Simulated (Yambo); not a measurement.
# Optical absorption of BN with and without excitons

BN (space group R3m, No. 160); a = 2.502 Å and c = 10.119 Å. Yambo solved the Bethe–Salpeter equation on LDA bands, whose empty ones were raised by 1.87 eV, with 2 filled and 3 empty bands. The dashed curve leaves the interaction of electron and hole out. All lines were widened by a Gaussian of 0.53 eV.

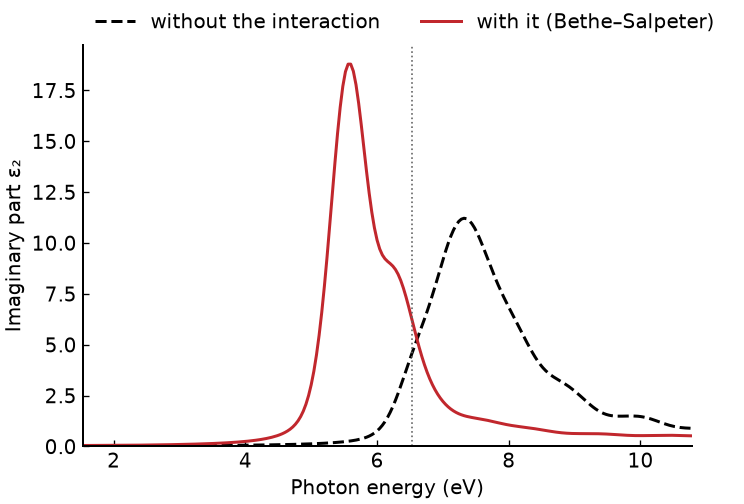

The dotted line marks the smallest vertical gap on the mesh, 6.53 eV. The run's lowest bright exciton lies at 5.58 eV, 0.95 eV below that gap: an electron and a hole bound to each other. The interaction adds strength to the first part of the spectrum. The tallest peak lies at 5.6 eV with the interaction and at 7.3 eV without.

On a mesh of 14 × 14 × 14 k-points a binding energy isn't settled, but the trend is clear. All energies rest on the gap that was put in, which can be off by over 1 eV. Only the bands nearest the gap take part, so both curves lack strength, most of all at high energy.

Values given without a source come from calculations.

The run (Yambo, BSE, from stored screening, LDA, BN, 2 atoms, k-mesh 14×14×14, cutoff 72 Ry, 3 empty bands) took 9.3 min on 8 MPI ranks of AMD EPYC 7B13 (Zen 3), shared host. The earlier runs whose files it reads are not counted.
